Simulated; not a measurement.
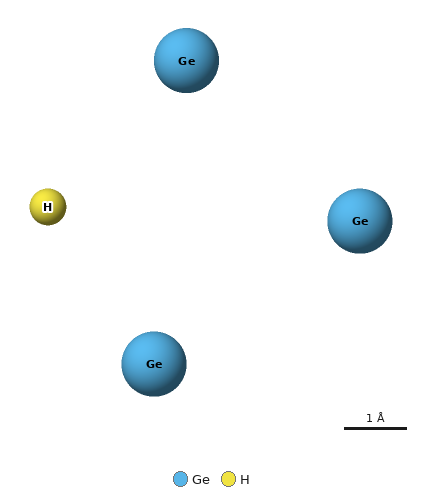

Fig. 1: The structure (ball-and-stick view, seen at a tilt).

# Single-point calculation of Ge$_{3}$H

Ge$_{3}$H, multiplicity 2, computed with UKS CAM-B3LYP-d4/def2-TZVP.

Some settings of this run were made unusual or wrong on purpose. The geometry comes from this level: PBE0-D4/def2-SVP.

## Input file
```yaml
crystal:
  periodic: [false, false, false]
  atoms:
    - {symbol: Ge, position_ang: [1.367523, 3.005421, 0.585361]}
    - {symbol: Ge, position_ang: [2.091125, -0.847686, -1.080543]}
    - {symbol: Ge, position_ang: [-2.162077, 0.465040, 1.174601]}
    - {symbol: H, position_ang: [-0.958447, -2.194575, -0.349987]}
basis:
  gaussian: {orbitals: def2-TZVP}
magnetization: {spin_polarized: true, initial_magnetization: 1}
hamiltonian: {xc: {name: CAM-B3LYP}, dispersion: d4, pseudopotentials: {relativity: none}}
scf: {omitted_lower_state_checks: [starts]}
output: {forces: true}
```

Launch command:
```bash
dft run in.yaml --threads 4 --pin off --events-out ev --progress --plain --max-ram 3916MiB
```

## Log
```
Functional definition: CAM-B3LYP
  name "CAM-B3LYP"
  cite "Yanai, Tew & Handy, Chem. Phys. Lett. 393, 51 (2004) doi:10.1016/j.cplett.2004.06.011"
  cite "Iikura, Tsuneda, Yanai & Hirao, J. Chem. Phys. 115, 3540 (2001) doi:10.1063/1.1383587"
  cite "Becke, Phys. Rev. A 38, 3098 (1988) doi:10.1103/PhysRevA.38.3098"
  cite "Lee, Yang & Parr, Phys. Rev. B 37, 785 (1988) doi:10.1103/PhysRevB.37.785"
  cite "Vosko, Wilk & Nusair, Can. J. Phys. 58, 1200 (1980) doi:10.1139/p80-159"
  parameter alpha = 0.19
  parameter beta = 0.46
  parameter omega = 0.33/bohr
  parameter ac = 0.81
  # Exact exchange under (alpha + beta erf(omega r))/r, Becke's under what is left of 1/r.
  exchange = (1 - alpha - beta)*b88_x + beta*b88_x_sr(omega) + alpha*exact_x + beta*exact_x_lr(omega)
  correlation = (1 - ac)*vwn5_c + ac*lyp_c
these checks for a lower state are left out or cut short: starts
1005 factors; integrals over basis functions are off by at most 8.7e-4 eV
267 factors; integrals over basis functions are off by at most 1.5e-5 eV
mean field evaluation 1: about -169566.6689 eV, gradient 1.9e1 eV
mean field evaluation 2: about -169559.6924 eV, gradient 3.3e1 eV
mean field evaluation 4: about -169568.8904 eV, gradient 2.8e0 eV
mean field evaluation 8: about -169569.0254 eV, gradient 1.0e0 eV
mean field evaluation 16: about -169571.0793 eV, gradient 2.2e0 eV
mean field evaluation 32: about -169571.2641 eV, gradient 2.4e-3 eV
mean field -169571.26411841 eV, -6231.6290168206 hartree, gradient 6.8e-9 eV, S^2 3.420868; 0 other end points of the search recorded, 0 dependent functions left out
the calculation of the forces begins
reference -169571.26425124 eV, -6231.6290217021 hartree; 49, 48 occupied and 101, 102 virtual orbitals, 1005 factors
Total energy: -169571.38921100 eV, -6231.6336138883 hartree
Atom 0 at     1.367523     3.005421     0.585361 Å, force    -0.146818    -0.418579    -0.097956 eV/Å
Atom 1 at     2.091125    -0.847686    -1.080543 Å, force    -0.307503     0.198681     0.209637 eV/Å
Atom 2 at    -2.162077     0.465040     1.174601 Å, force     0.428192    -0.273267    -0.273073 eV/Å
Atom 3 at    -0.958447    -2.194575    -0.349987 Å, force     0.026129     0.493166     0.161393 eV/Å
Dipole moment:     0.040984     0.073306     0.033166 e Å
Checks for a lower state left out: starts
```

## Outcome

```csv
quantity,value
outcome,converged
total energy,−169571.3892 eV
mean-field energy,−169571.2643 eV
dispersion energy,−0.1250 eV
⟨S²⟩,3.421
SCF solution under orbital rotations,stable
largest force (length of the vector),0.577 eV/Å
dipole moment,0.43 D
hardware,"4 threads of Arm Neoverse V2, 95 GiB of memory available, shared host"
wall time,39 s (CPU time 2.5 min)
peak memory,0.76 GiB
```

## What went wrong

A setting was made wrong on purpose: the coordinates are scaled as if typed in the wrong unit. The program still converged, but the numbers can't be taken as results for the intended system. ⟨S²⟩ is 3.42 against 0.75 for a pure state: the solution is spin-contaminated.
